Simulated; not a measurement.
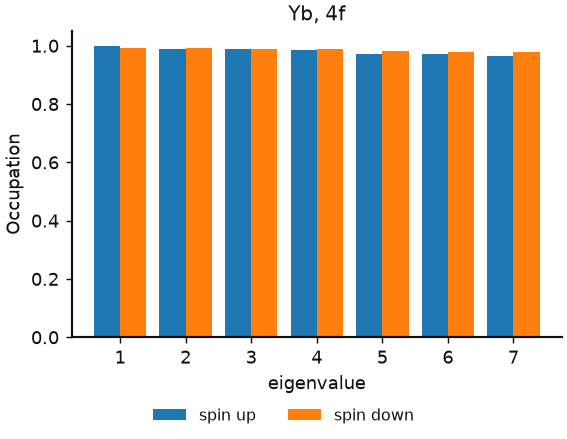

Eigenvalues of the local occupation matrix of the f shell (Löwdin-orthogonalised atomic projectors). System: YbMn2Sb2, space group P-3m1, 5 atoms in the cell. DFT PBE, scalar-relativistic, plane waves, PAW, spin-polarised, 6×6×4 k mesh, 420 eV cutoff.

Counting eigenvalues over 0.6 as filled, Yb has 14 filled f states (f¹⁴), 7 up and 7 down; the eigenvalues sum to 13.8.

The run may have settled in a state above the lowest, so this need not be the ground state. The k mesh is coarse for this system. Spin-orbit coupling is left out, which matters for Yb. Open shells can settle in several states, and this one need not be the lowest.

Run time: the PBE single point behind this (5 atoms in its input) took 13 s of wall time on 8 threads of Arm Neoverse V1, with a peak memory of 0.81 GiB. The host was shared, and the program was a development build.
